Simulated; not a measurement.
# Relaxation around Zn on the P site in ZnP₂O₆

Zn on the P site in ZnP₂O₆, a crystal with space group C2/c: neutral, in a supercell of 72 atoms whose total spin moment was set to 1 μB. The atoms were relaxed with PBEsol.

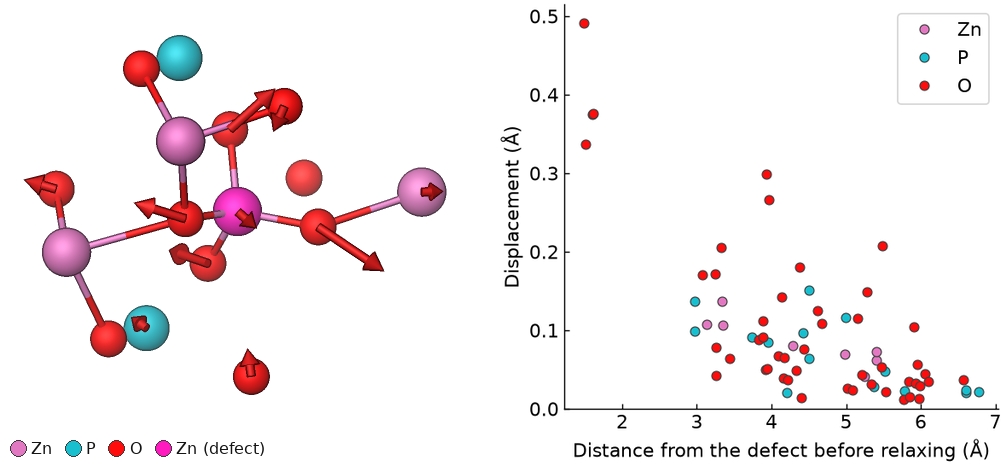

Left: the surroundings of the defect before relaxing, with arrows 3 times as long as the displacements. Right: how far each other atom moves.

The nearest neighbours of the Zn atom are four O. Their distance from it grows from 1.55 to 1.86 Å on average. Zn itself leaves the site's centre by 0.16 Å. The largest displacement of another atom is 0.49 Å; beyond 4.7 Å, half the shortest distance between a defect and its periodic image, no atom moves by more than 0.21 Å.

The run (relaxation of atoms, PBEsol, spin-polarised, Zn3P5O16, 72 atoms, k-mesh 1×1×1, cutoff 420 eV) took 9.2 min on 4 threads of Arm Neoverse V2, shared host.
